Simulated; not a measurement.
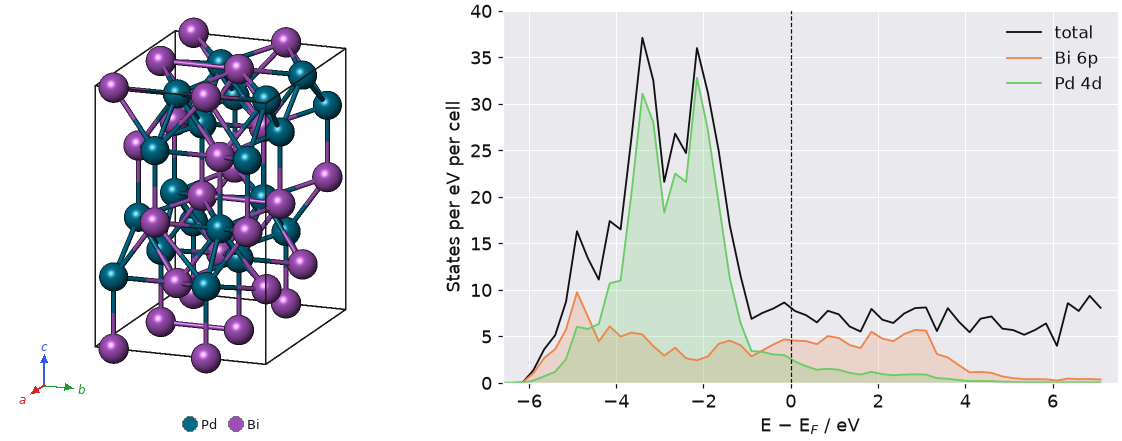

Density of states, beside the structure. Energies are counted from the Fermi level. The partial curves are projected on Löwdin-orthogonalised atomic shells; they sum to less than the total at higher energies, where shells without a projector contribute.

The material is BiPd, space group Cmc2_1 (No. 36), 16 atoms in the cell.

Computed with an electronic-structure code: DFT with PBEsol, PAW plane waves, no spin polarisation, 5×5×3 k mesh, 420 eV cutoff.

**Metal or insulator, and how many states lie at the Fermi level?**

It is a metal. The density of states at the Fermi level is about 8.2 per eV and cell (mean within 0.25 eV), or 0.51 per atom.

**Which states dominate at the Fermi level?**

By projected weight, the states within 0.3 eV of the Fermi level are Bi 6p (60 %) and Pd 4d (35 %).

The atoms aren't at rest in this cell (largest force 0.6 eV/Å), so the relaxed material can differ. Spin-orbit coupling is left out, which matters for Bi.

The run behind this (16 atoms in its input) took 2 min of wall time on one thread (processor not recorded). The program was a development build.
